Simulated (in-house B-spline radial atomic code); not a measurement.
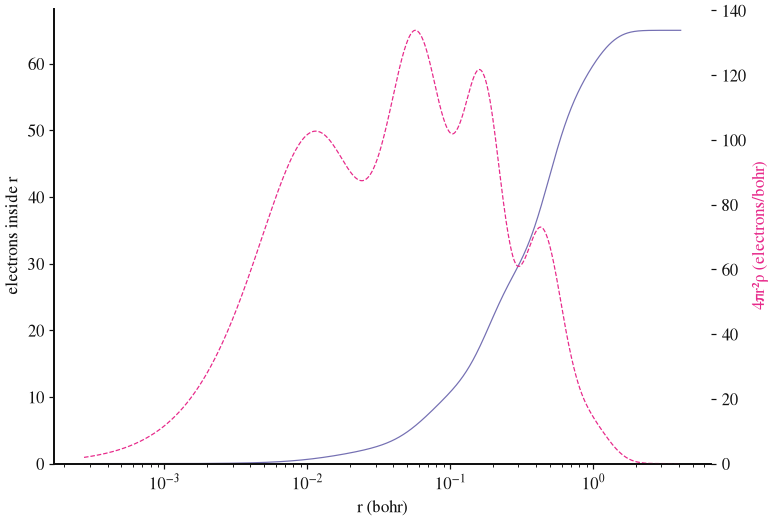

System: Ta⁸⁺ (Z = 73, 65 electrons), configuration [Kr] 4d10 4f13 5s2 5p4 (high spin). Theory: scalar-relativistic (spin-free one-electron X2C) PBE0, spin-polarised, spherical density, exact exchange averaged over the configuration, Fermi nucleus, basis-set limit (computed with an in-house B-spline radial code). Radial functions and radii carry no picture-change correction.

```
Z = 73
electrons = 65.0
configuration = [Kr] 4d10 4f13 5s2 5p4
hamiltonian = x2c
method = pbe0
spin_polarised = True
nucleus = fermi
rms_radius = 5.3507
mass_number = 181
atomic_mass = 180.947998528
speed_of_light = 137.035999084
exact_exchange = averaged over the configuration
```

The run was one of a batch (task.json lists them), launched with:
```bash
python run_scf.py task.json out
```

The plot shows the number of electrons inside radius r (solid) and the radial density 4πr²ρ (dashed).

Question: What does the plot show?

Answer: The count levels off at 65 electrons. Half of them lie within 0.344 bohr, 90 % within 0.919 bohr and 99 % within 1.62 bohr. The radial density has minima at 0.024, 0.10 and 0.30 bohr, where the count stands at 2.0, 11.1 and 29.8; these part the shells that the density resolves.

The run behind this took 0.93 s of wall time on one thread (processor not recorded).
